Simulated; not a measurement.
# Magnetic transition of SrFeO₃ from computed couplings

SrFeO₃ in the cubic space group Pm3̄m, with a = 3.829 Å. Exchange couplings were computed with PBE+U (a plane-wave cutoff of 420 eV and 6 × 6 × 6 k-points), with U = 4.5 eV on Fe d, in the ferromagnetic state. A classical Heisenberg model with these couplings (pairs out to 11.5 Å, 512 spins in a periodic cell) was then sampled by Monte Carlo. The order parameter is 1 when all spins follow the pattern of the state that the couplings come from.

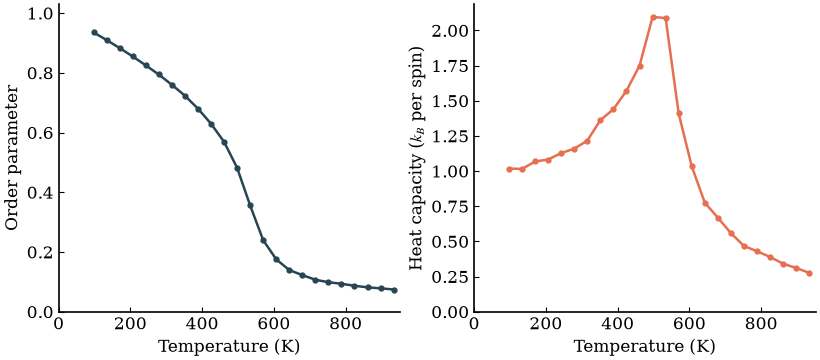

## Questions

1. Read the transition temperature off the plots.
2. Mean-field theory with the same couplings gives 812 K. How far is that from the simulation, and why?

## Answers

1. The heat capacity is highest at 497 K, and the order parameter falls through one half at 490 K.
2. It lies 63 % above the peak. Mean-field theory leaves out fluctuations; the small cell also moves the peak down by a few per cent.

The real crystal takes a spiral order below about 130 K (arXiv:2409.10214); these couplings favour a collinear order instead. The cell is a computed one from the Materials Project, not a measured one.

Run time: 67 s on 4 threads of Intel Xeon 6975P-C (Granite Rapids), shared host (SCF, exchange couplings and bands, from a saved state, PBE+U, spin-polarised, SrFeO3, 5 atoms, k-mesh 6×6×6, cutoff 420 eV). The earlier runs whose files it reads are not counted.
